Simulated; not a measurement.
# Magnetic order in a calculation of MnN

MnN in the hexagonal space group P6₃mc. Collinear spins, PBEsol+U. Red arrows stand for moments up, blue ones for moments down; the arrows' direction in space is only a way to draw them. Other atoms are drawn small. Thin lines mark a cell that repeats in the calculation.

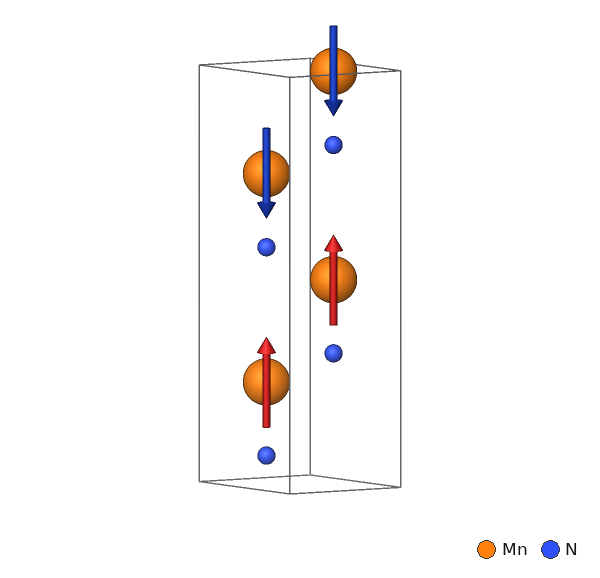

The Mn atoms carry 3.12 μB each, as the program attributes them to the atoms. Weaker moments, up to 0.20 μB on N, have no arrow. Counted once each, as many moments point up as down, so the order is antiferromagnetic. Seen from any one Mn atom, all six Mn at 2.95 Å are parallel; of the 6 Mn at 3.14 Å, 3 are parallel and 3 antiparallel; of the 6 Mn at 4.31 Å, 3 are parallel and 3 antiparallel. Whether this order is the lowest in energy takes runs of other orders to tell.

Cost of the run (SCF, PBEsol+U, spin-polarised, MnN, 8 atoms, k-mesh 10×10×3, cutoff 420 eV): 14 s of wall time on 4 threads of Arm Neoverse V2, shared host.
